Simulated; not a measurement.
# Where V_F puts its levels in the gap of BaLiF3 (Pm-3m)

Charge states of V_F in BaLiF3 (Pm-3m), set against the band edges. Model: a cell of 40 host atoms with 1 F taken out.

Method: place-levels on PBEsol runs: charge-transition levels and formation energies with image-charge correction and potential alignment at the atomic sites; PAW set soft_1.

### Step 1. The starting structure

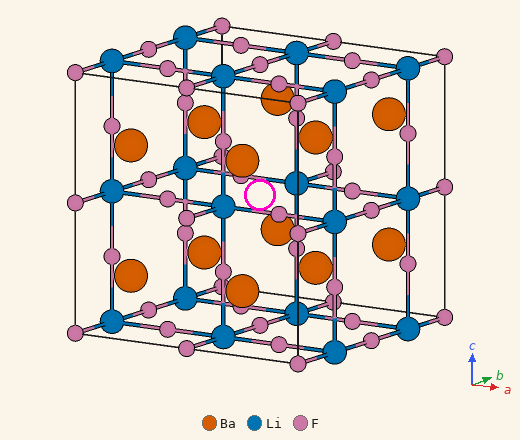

The cell as given, from a free direction (barium orange, lithium blue, fluorine pink). A ring marks the centre wherever it is empty. Some periodic images of atoms are drawn too.

The cell holds 39 atoms: 8 Ba, 8 Li and 23 F. Its edges and angles: a = 7.917 Å, b = 7.917 Å, c = 7.917 Å, α = 90.0°, β = 90.0°, γ = 90.0°. It derives from BaLiF3 (space group Pm-3m). Nearest the centre at fractional (0.250, 0.500, 0.250): Li12 at 1.98 Å, Li2 at 1.98 Å, F13 at 2.80 Å, F14 at 2.80 Å, F32 at 2.80 Å, F18 at 2.80 Å, F9 at 2.80 Å, F3 at 2.80 Å.

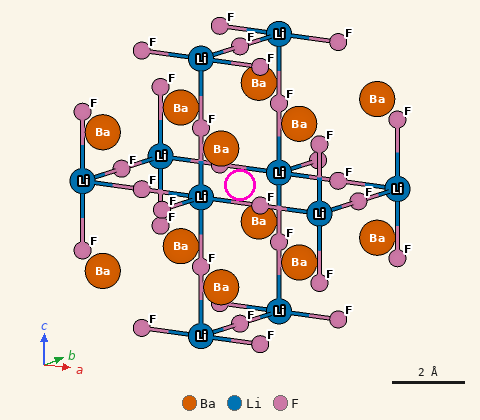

The atoms within 5 Å of the centre. A ring marks the centre wherever it is empty.

Structure file:

```xyz
39
Lattice="7.9171 0.0000 0.0000 0.0000 7.9171 0.0000 0.0000 0.0000 7.9171" Properties=species:S:1:pos:R:3 pbc="T T T"
Ba    0.0000    0.0000    0.0000
Li    1.9793    1.9793    1.9793
F     0.0000    1.9793    1.9793
F     1.9793    1.9793    0.0000
F     1.9793    0.0000    1.9793
Ba    0.0000    0.0000    3.9585
Li    1.9793    1.9793    5.9378
F     0.0000    1.9793    5.9378
F     1.9793    1.9793    3.9585
F     1.9793    0.0000    5.9378
Ba    0.0000    3.9585    0.0000
Li    1.9793    5.9378    1.9793
F     0.0000    5.9378    1.9793
F     1.9793    5.9378    0.0000
Ba    0.0000    3.9585    3.9585
Li    1.9793    5.9378    5.9378
F     0.0000    5.9378    5.9378
F     1.9793    5.9378    3.9585
F     1.9793    3.9585    5.9378
Ba    3.9585    0.0000    0.0000
Li    5.9378    1.9793    1.9793
F     3.9585    1.9793    1.9793
F     5.9378    1.9793    0.0000
F     5.9378    0.0000    1.9793
Ba    3.9585    0.0000    3.9585
Li    5.9378    1.9793    5.9378
F     3.9585    1.9793    5.9378
F     5.9378    1.9793    3.9585
F     5.9378    0.0000    5.9378
Ba    3.9585    3.9585    0.0000
Li    5.9378    5.9378    1.9793
F     3.9585    5.9378    1.9793
F     5.9378    5.9378    0.0000
F     5.9378    3.9585    1.9793
Ba    3.9585    3.9585    3.9585
Li    5.9378    5.9378    5.9378
F     3.9585    5.9378    5.9378
F     5.9378    5.9378    3.9585
F     5.9378    3.9585    5.9378
```

Screening for the image-charge correction: ε∞ = 2.68, ε0 = 15.74, from a response run on this crystal (DFPT, PBEsol) at that run's own cell.

The cell's shortest repeat is 7.9 Å.

### Step 2. Charge states

Levels follow from differences of total energies between charge states, each relaxed by itself.

The atoms start from small random displacements, which break the site symmetry. Forces are taken at the zone centre alone. The cell holds 1 electron more than the neutral one, with a uniform background that keeps it neutral on the whole.

The sampling was tested on the host first: at the k-points planned (1x1x1 Gamma-centred) its energy lies 0.010 eV an atom from the dense-mesh value, under the bound of 0.02 eV set for this test; that bounds the host's error, not the defect's.

One state's input; the others differ in charge, spin, start and seed, and in occupations where the table says so.

The input, qm1.relax/input.yaml:

```yaml
crystal:
  lattice:
    - [3.95853372, 0.0, 0.0]
    - [0.0, 3.95853372, 0.0]
    - [0.0, 0.0, 3.95853372]
  atoms:
    - { symbol: Ba, position: [0.0, 0.0, 0.0] }
    - { symbol: Li, position: [0.5, 0.5, 0.5] }
    - { symbol: F, position: [0.0, 0.5, 0.5] }
    - { symbol: F, position: [0.5, 0.5, 0.0] }
    - { symbol: F, position: [0.5, 0.0, 0.5] }
  supercell: [2, 2, 2]
  defects: [{ vacancy: 14 }]
total_charge: -1
basis:
  ecutwfc: 420
  xc_grid: 2
hamiltonian:
  xc: pbesol
  pseudopotentials: { kind: paw, paw: { folder: soft_1 }, xc_functional: pbe }
kpoints:
  mp_grid: { grid: [1, 1, 1] }
scf:
  occupations: { method: fixed }
  max_iter: 60
output:
  forces: true
  charged_corrections: { epsilon: 2.68, static_epsilon: 15.74 }
relax:
  f_tol: 0.03
  max_steps: 80
  random_displacement: { seed: 2829 }
checkpoint:
  write: "../qm1.relax.run"
  compress: false
  write_wavefunctions: true
  write_every: 100000
```

Command:

```bash
> dft run input.yaml --threads 4 --pin off --max-ram 15073MiB --backend cpu --events-out ev --progress --plain --runs-dir out
```

The run of this state that the levels use, under PBEsol:

The input, qm1.point/input.yaml:

```yaml
crystal:
  checkpoint: "../qm1.relax.run"
  host: checkpoint
total_charge: -1
basis:
  ecutwfc: 420
  xc_grid: 2
hamiltonian:
  xc: pbesol
  pseudopotentials: { kind: paw, paw: { folder: soft_1 }, xc_functional: pbe }
kpoints:
  mp_grid: { grid: [1, 1, 1] }
scf:
  occupations: { method: fixed }
  max_iter: 60
output:
  forces: true
  eigenvalues: true
  charged_corrections:
    epsilon: 2.68
    static_epsilon: 15.74
    defect_position: [0.25, 0.5, 0.25]
  eigenstates: { localisation: true }
  populations: true
  band_densities: [{ bands: [v1, v1] }, { bands: [c1, c1] }]
  write_density: true
  write_potential: true
  volumetric_format: npy
checkpoint:
  read: "../qm1.relax.run"
  write: "../qm1.point.run"
  compress: false
  write_wavefunctions: false
  write_every: 100000
```

Relaxations under PBEsol at the zone centre alone; times on 4 threads of Arm Neoverse V1, shared host:

| charge | moment (μB) | occupations | outcome | steps | largest displacement against the far atoms (Å) | time |
| --- | --- | --- | --- | --- | --- | --- |
| −1 | 0 | fixed | converged | 5 | 0.05 | 12 s |
| 0 | 1 | fixed | converged | 5 | 0.07 | 21 s |
| +1 | 0 | fixed | converged | 5 | 0.15 | 12 s |
| −1 | 2 | fixed | converged | 5 | 0.08 | 21 s |

Single points under PBEsol at the zone centre alone; times on 4 threads of Arm Neoverse V1, shared host:

| charge | moment (μB) | occupations | outcome | time |
| --- | --- | --- | --- | --- |
| −1 | 0 | fixed | converged | 2.2 s |
| 0 | 1 | fixed | converged | 8.2 s |
| +1 | 0 | fixed | converged | 2.4 s |
| −1 | 2 | fixed | converged | 8.2 s |

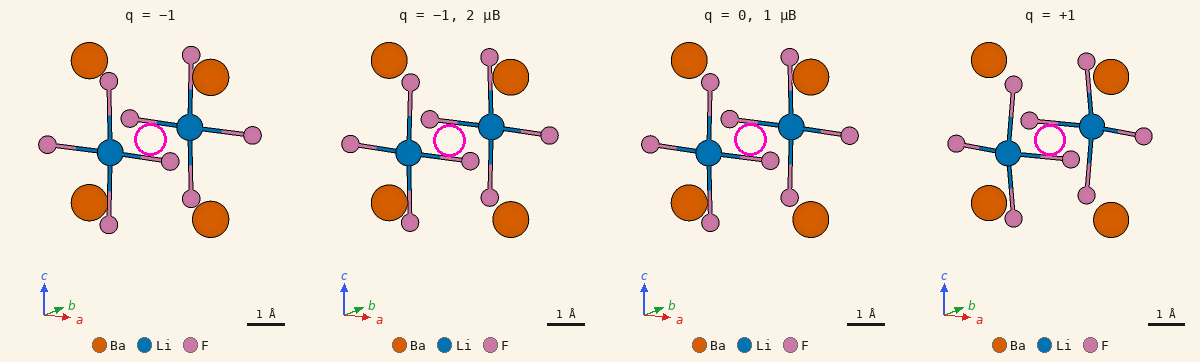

The structures near the centre after relaxation with PBEsol, by charge. A ring marks the centre wherever it is empty.

Distances (Å) from the ideal centre to the nearest atoms after relaxation with PBEsol:

```
charge  moment (μB)       1.       2.       3.       4.       5.       6.
    −1            0  Li 1.95  Li 1.96  Ba 2.77  Ba 2.77  Ba 2.78  Ba 2.79
    −1            2  Li 2.05  Li 2.06   F 2.77   F 2.78   F 2.78   F 2.78
     0            1  Li 2.04  Li 2.06   F 2.77   F 2.77   F 2.78   F 2.78
    +1            0  Li 2.13  Li 2.14   F 2.65   F 2.65   F 2.66   F 2.66
```

### Step 3. Levels against the band edges, PBEsol, the zone centre alone

A charged cell interacts with its images and the background, and its potential has another zero than the host's. place-levels removes the first by a point-charge model, screened by the static dielectric constant since the ions have relaxed around the charge, and the second by comparing potentials at atoms far from the defect.

The host is a run of the defect-free crystal in the same cutoffs, grids and k-points, so that basis and sampling errors cancel in part in the differences. The host is run in a cell of 5 atoms on a matching mesh. Its band edges are searched through the zone by a band path, so the gap is smaller than, or equal to, that on the mesh. Chemical potentials are energies per atom of F (F2 molecule), run with the same functional and cutoff.

The input, levels.point.yaml:

```yaml
host:
  run: host.point.run
states: [qm1.point.run, q0_M1.point.run, qp1.point.run, qm1_M2.point.run]
geometry_from:
  qm1.point.run: qm1.relax.run
  q0_M1.point.run: q0_M1.relax.run
  qp1.point.run: qp1.relax.run
  qm1_M2.point.run: qm1_M2.relax.run
chemical_potentials:
  F:
    energy: -797.650638
    dataset: "<sha256 of the dataset>"
epsilon: 2.68
static_epsilon: 15.74
vertical:
  - { from: qm1.point.run, to: qm1.point_neutral.run }
  - { from: qp1.point.run, to: qp1.point_neutral.run }
  - { from: qm1_M2.point.run, to: qm1_M2.point_neutral.run }
```

Command:

```bash
> dft place-levels levels.point.yaml -- --threads 4 --pin off --max-ram 15073MiB
```

Numbers of over 12 decimals in the logs are rounded to 6 here.

Output:

```text
[... repeated set-up lines and file paths are left out, and long positions are rounded to six places ...]
(+1/0) 5.483 eV above the valence edge, 1.115 eV under the conduction edge
(0/-1) 6.213 eV above the valence edge, 0.385 eV under the conduction edge
formation energy of charge +1: +0.761 eV with the Fermi level at the valence edge
formation energy of charge 0: +6.243 eV with the Fermi level at the valence edge
formation energy of charge -1: +12.456 eV with the Fermi level at the valence edge
vertical -1 to 0: no energy, since no alignment is typed
  the change from vertical[0].from (qm1.point.run) to vertical[0].to (qm1.point_neutral.run): by its potential at epsilon 2.68 it stands at 0.248 0.500 0.249, with an rms radius of about 2.9 Å (1.9 1.0 1.9 Å across the planes of the cell's vectors); [...]
vertical +1 to 0: no energy, since no alignment is typed
  the change from vertical[1].from (qp1.point.run) to vertical[1].to (qp1.point_neutral.run): by its potential at epsilon 2.68 it stands at 0.248 0.500 0.250, with an rms radius of about 2.7 Å (1.7 1.2 1.7 Å across the planes of the cell's vectors); [...]
vertical -1 to 0: no energy, since no alignment is typed
  the change from vertical[2].from (qm1_M2.point.run) to vertical[2].to (qm1_M2.point_neutral.run): by its potential at epsilon 2.68 it is spread over the cell along a vector, with an rms radius of about 6.4 Å (3.8 3.4 3.8 Å across the planes of the cell's [...]
  edges by pbesol, gap 6.597 eV; the host is sampled to repeats of 7.92 Å
  the defect's cells are sampled to repeats of 7.92 Å, like sampling
  charge +1: -67016.8808 eV with its correction of -0.038 eV, at epsilon 15.74, aligned at sites: -0.2018 eV, mean over 25 atomic sites at or beyond 3.96 Å from the defect at [0.2500, 0.5000, 0.2500], with +0.000000 for the charge's moments and without [...]
  charge 0: +0.000 eV for its dipole among its images, +0.000 omitted
  charge -1: -66995.0564 eV with its correction of +0.349 eV, at epsilon 15.74, aligned at sites: -0.1850 eV, mean over 25 atomic sites at or beyond 3.96 Å from the defect at [0.2500, 0.5000, 0.2500], with +0.000000 for the charge's moments and without [...]
  charge -1: states[3] (qm1_M2.point.run) stands 0.486 eV higher, with a moment of 2.00 μB against 0.00
  of states[2] (qp1.point.run): it parts from the run at its places by a charge that spreads by about 1.7 Å along one vector (1.4 Å or more is wide), by its potential at epsilon 2.68, taken for that of held ions (one typed too small widens it), where the cell [...]
  of states[1] (q0_M1.point.run): its only k-point is the zone centre, where a defect's energies can be off by tenths of an eV or more: see "From the zone centre to a mesh" in the quickstart
  of states[0] (qm1.point.run): it parts from the run at its places by a charge that spreads by about 1.9 Å along one vector (1.4 Å or more is wide), by its potential at epsilon 2.68, taken for that of held ions (one typed too small widens it), where the cell [...]
  of states[3] (qm1_M2.point.run): it parts from the run at its places by a charge that spreads by about 3.8 Å along one vector (1.4 Å or more is wide), by its potential at epsilon 2.68, taken for that of held ions (one typed too small widens it), where the [...]
  of vertical[0].from (qm1.point.run): its only k-point is the zone centre, where a defect's energies can be off by tenths of an eV or more: see "From the zone centre to a mesh" in the quickstart; [...]
  of vertical[0].to (qm1.point_neutral.run): its only k-point is the zone centre, where a defect's energies can be off by tenths of an eV or more: see "From the zone centre to a mesh" in the quickstart; [...]
  of vertical[1].from (qp1.point.run): its only k-point is the zone centre, where a defect's energies can be off by tenths of an eV or more: see "From the zone centre to a mesh" in the quickstart; [...]
  of vertical[1].to (qp1.point_neutral.run): its only k-point is the zone centre, where a defect's energies can be off by tenths of an eV or more: see "From the zone centre to a mesh" in the quickstart; [...]
  of vertical[2].from (qm1_M2.point.run): its only k-point is the zone centre, where a defect's energies can be off by tenths of an eV or more: see "From the zone centre to a mesh" in the quickstart; [...]
  of vertical[2].to (qm1_M2.point_neutral.run): its only k-point is the zone centre, where a defect's energies can be off by tenths of an eV or more: see "From the zone centre to a mesh" in the quickstart
```

It took 0.37 s on 4 threads of Arm Neoverse V1, shared host.

Under PBEsol the gap is 6.60 eV, (+1/0) 5.48, (0/−1) 6.21 eV.

Levels between the charges placed, in eV above the valence top:

|  | gap (eV) | (+1/0) | (0/−1) |
| --- | --- | --- | --- |
| PBEsol | 6.60 | 5.48 | 6.21 |

Corrections by state:

| charge | moment (μB) | image terms and alignment (eV) | band filling (eV) | ε used | over the lowest of its charge, as the program ranks them, band filling apart (eV) |
| --- | --- | --- | --- | --- | --- |
| +1 | 0.0 | -0.038 | - | 15.74 | 0.000 |
| 0 | 1.0 | 0.000 | - | - | 0.000 |
| −1 | 0.0 | 0.349 | - | 15.74 | 0.000 |
| −1 | 2.0 | 0.348 | - | 15.74 | 0.486 |

The charged structures listed were also run neutral, and place-levels reads from each pair, by the potential or the spins, how wide the charge is by which they differ; that can be the carrier of either run.

```
charge  rms radius (Å)  spread where it is widest against the cell (Å)  wide from (Å)  reading
    +1             2.7                                            1.67           1.37     wide
    −1             2.9                                            1.89           1.37     wide
```

The neutral runs of these pairs need not share the spin of the lowest neutral state, and very wide values only mean spread over the cell.

From the program's caveats on the states, each cut to its opening words:

- charge +1: it parts from the run at its places by a charge that spreads by about 1.7 Å along one vector (1.4 Å or more is wide), by its potential at epsilon 2.68, taken [...]
- charge +1, 0 (1 μB), −1, −1 (2 μB): its only k-point is the zone centre, where a defect's energies can be off by tenths of an eV or more
- charge +1: its alignment with the host at atomic sites is doubtful: the mean over the far sites moves by +0.0849 eV from their farther parts to their nearer, more than [...]
- charge +1: its displacements don't fall off away from the defect: farther atoms stand 0.045 Å off the host's places
- charge −1: it parts from the run at its places by a charge that spreads by about 1.9 Å along one vector (1.4 Å or more is wide), by its potential at epsilon 2.68, taken [...]
- charge −1: its alignment with the host at atomic sites is doubtful: the mean over the far sites moves by -0.0845 eV from their farther parts to their nearer, more than [...]
- charge −1: its displacements don't fall off away from the defect: farther atoms stand 0.026 Å off the host's places
- charge −1 (2 μB): it parts from the run at its places by a charge that spreads by about 3.8 Å along one vector (1.4 Å or more is wide), by its potential at epsilon 2.68, taken [...]
- charge −1 (2 μB): its alignment with the host at atomic sites is doubtful: the mean over the far sites moves by -0.0551 eV from their farther parts to their nearer, more than [...]
- charge −1 (2 μB): its moments are held at its close (magnetization.spin_locking), by a field of 0.057 eV a Bohr magneton, and its energy and levels are of the state that this [...]
- charge −1 (2 μB): flagged: stability check not made

Chemical potentials of the elements' reference phases, run alike. Formation energy by charge state (elemental references; gap 6.60 eV):

```
charge  at valence top (eV)  at conduction bottom (eV)  correction included (eV)
    +1                 0.76                       7.36                     -0.04
     0                 6.24                       6.24                      0.00
    −1                12.46                       5.86                      0.35
```

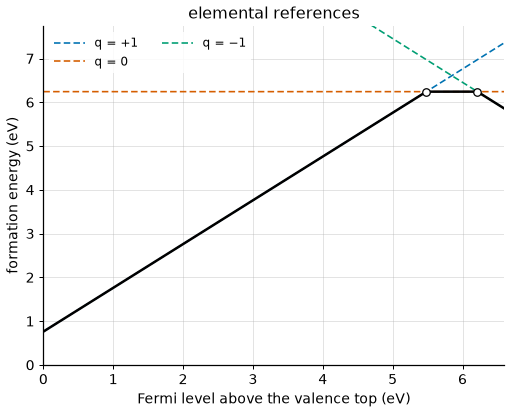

Formation energy against Fermi level; the thick line follows the lowest charge state and circles mark the transition levels.

### Step 4. Placing the levels, PBEsol, cutoff 200

The input, qm1.s0/input.yaml:

```yaml
crystal:
  checkpoint: "../qm1.relax.run"
  host: checkpoint
total_charge: -1
basis:
  ecutwfc: 200
  xc_grid: 2
hamiltonian:
  xc: pbesol
  pseudopotentials: { kind: paw, paw: { folder: soft_1 }, xc_functional: pbe }
kpoints:
  mp_grid: { grid: [1, 1, 1] }
scf:
  occupations: { method: fixed }
  max_iter: 60
output:
  forces: true
  eigenvalues: true
  charged_corrections:
    epsilon: 2.68
    static_epsilon: 15.74
    defect_position: [0.25, 0.5, 0.25]
checkpoint:
  write: "../qm1.s0.run"
  compress: false
  write_wavefunctions: false
  write_every: 100000
```

Run time: 1.9 s. Hardware: 4 threads; peak memory 0.39 GiB; 6 s of CPU time.

The input, levels.s0.yaml:

```yaml
host:
  run: host.s0.run
states: [qm1.s0.run, q0_M1.s0.run, qp1.s0.run, qm1_M2.s0.run]
geometry_from:
  qm1.s0.run: qm1.relax.run
  q0_M1.s0.run: q0_M1.relax.run
  qp1.s0.run: qp1.relax.run
  qm1_M2.s0.run: qm1_M2.relax.run
```

Command:

```bash
> dft place-levels levels.s0.yaml -- --threads 4 --pin off --max-ram 15073MiB
```

Output:

```text
(+1/0) 5.781 eV above the valence edge, 0.925 eV under the conduction edge
(0/-1) 6.357 eV above the valence edge, 0.349 eV under the conduction edge
  edges by pbesol, gap 6.706 eV; the host is sampled to repeats of 7.92 Å
[... the lines on each state left out ...]
```

The job ended after 0.2 s (4 threads).

Under PBEsol the gap is 6.71 eV, (+1/0) 5.78, (0/−1) 6.36 eV; the stage before (PBEsol) gave a gap of 6.60 eV and levels within 0.30 eV of these.

### Step 5. Placing the levels, PBEsol, cutoff 380

qm1.s1/input.yaml, as its differences from qm1.s0/input.yaml of step 4:

```diff
@@ -5,3 +5,3 @@
 basis:
-  ecutwfc: 200
+  ecutwfc: 380
   xc_grid: 2
@@ -23,3 +23,3 @@
 checkpoint:
-  write: "../qm1.s0.run"
+  write: "../qm1.s1.run"
   compress: false
```

Elapsed: 3.5 s, on 4 threads; peak memory 0.56 GiB; 12 s of CPU time.

The input, levels.s1.yaml:

```yaml
host:
  run: host.s1.run
states: [qm1.s1.run, q0_M1.s1.run, qp1.s1.run, qm1_M2.s1.run]
geometry_from:
  qm1.s1.run: qm1.relax.run
  q0_M1.s1.run: q0_M1.relax.run
  qp1.s1.run: qp1.relax.run
  qm1_M2.s1.run: qm1_M2.relax.run
```

Command:

```bash
> dft place-levels levels.s1.yaml -- --threads 4 --pin off --max-ram 15073MiB
```

Output:

```text
(+1/0) 5.487 eV above the valence edge, 1.110 eV under the conduction edge
(0/-1) 6.212 eV above the valence edge, 0.385 eV under the conduction edge
  edges by pbesol, gap 6.597 eV; the host is sampled to repeats of 7.92 Å
[... the lines on each state left out ...]
```

Elapsed: 0.21 s, on 4 threads.

Under PBEsol the gap is 6.60 eV, (+1/0) 5.49, (0/−1) 6.21 eV; the stage before (PBEsol) gave a gap of 6.71 eV and levels within 0.29 eV of these.

### Step 6. Placing the levels, PBEsol, cutoff 460

qm1.s2/input.yaml, as its differences from qm1.s1/input.yaml of step 5:

```diff
@@ -5,3 +5,3 @@
 basis:
-  ecutwfc: 380
+  ecutwfc: 460
   xc_grid: 2
@@ -23,3 +23,3 @@
 checkpoint:
-  write: "../qm1.s1.run"
+  write: "../qm1.s2.run"
   compress: false
```

Elapsed: 4 s, on 4 threads; peak memory 0.65 GiB; 14 s of CPU time.

The input, levels.s2.yaml:

```yaml
host:
  run: host.s2.run
states: [qm1.s2.run, q0_M1.s2.run, qp1.s2.run, qm1_M2.s2.run]
geometry_from:
  qm1.s2.run: qm1.relax.run
  q0_M1.s2.run: q0_M1.relax.run
  qp1.s2.run: qp1.relax.run
  qm1_M2.s2.run: qm1_M2.relax.run
```

Command:

```bash
> dft place-levels levels.s2.yaml -- --threads 4 --pin off --max-ram 15073MiB
```

Output:

```text
(+1/0) 5.482 eV above the valence edge, 1.116 eV under the conduction edge
(0/-1) 6.213 eV above the valence edge, 0.385 eV under the conduction edge
  edges by pbesol, gap 6.597 eV; the host is sampled to repeats of 7.92 Å
[... the lines on each state left out ...]
```

Elapsed: 0.2 s, on 4 threads.

Under PBEsol the gap is 6.60 eV, (+1/0) 5.48, (0/−1) 6.21 eV; the stage before (PBEsol) gave a gap of 6.60 eV and levels within 0.01 eV of these.

(Continued in part 2 of 2.)

[Logs are printed without paths, hosts, clocks, repeated set-up lines and the standing remarks that a program may print on its own settings, such as how far it seeks lower states.]

[Hosts, paths, dates, database ids (printed as entryN), source tags and the programs' standing remarks are cut or masked in the printed files.]

[Where a table of states has a column of steps, it counts the stored structures, which are thinned; the runs took as many ionic steps or more.]

[A defect's name tells the site on which it was built; relaxed atoms can leave that site.]

[For some hosts the program warned that the k-mesh of the response run may be too coarse for force constants and the static dielectric constant; such warnings are not shown here.]
